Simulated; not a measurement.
# Phonons of CuPd

CuPd in the cubic space group Pm3̄m, with a = 2.961 Å. The phonons were computed with PBEsol from force constants that density-functional perturbation theory gave on 4 × 4 × 4 wavevectors (a plane-wave cutoff of 420 eV and 16 × 16 × 16 k-points), at the computed lattice constants. The density of states is smoothed a little.

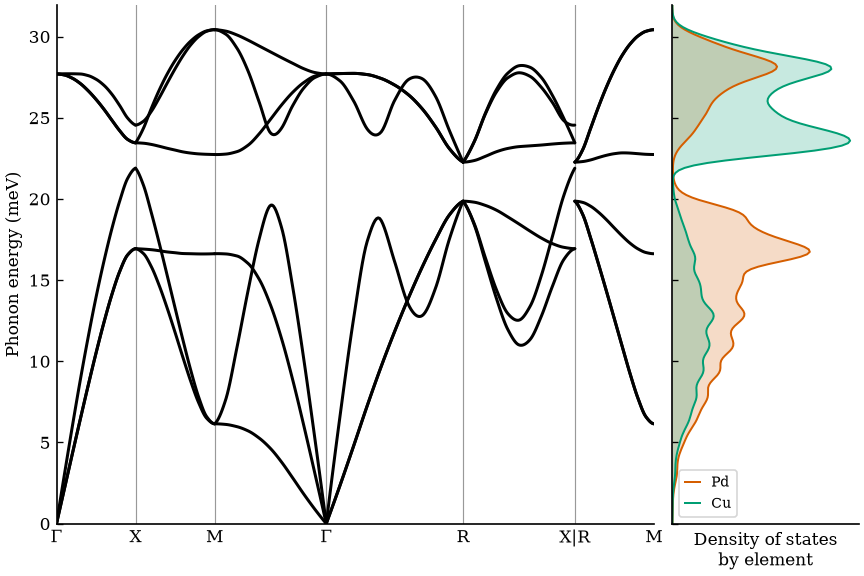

The density of states peaks near 28.1 meV; half of all modes lie below 21.6 meV. Along Γ–X, for example, the two lowest branches coincide: they are the transverse acoustic pair, which reaches 16.9 meV at X. With these modes the heat capacity at 300 K is 95 % of the Dulong–Petit value. The zero-point energy comes to 29.8 meV per atom.

| point | frequencies (meV) |
| --- | --- |
| Γ | 0.0 (3×), 27.7 (3×) |
| X | 16.9 (2×), 21.9, 23.5 (2×), 24.5 |
| M | 6.1 (2×), 16.6, 22.7, 30.4 (2×) |
| R | 19.9 (3×), 22.3 (3×) |

Measured cost: 9.8 min on 4 threads of Arm Neoverse V1, shared host (DFPT phonons, PBEsol, CuPd, 2 atoms, k-mesh 16×16×16, cutoff 420 eV, q-mesh 4×4×4).
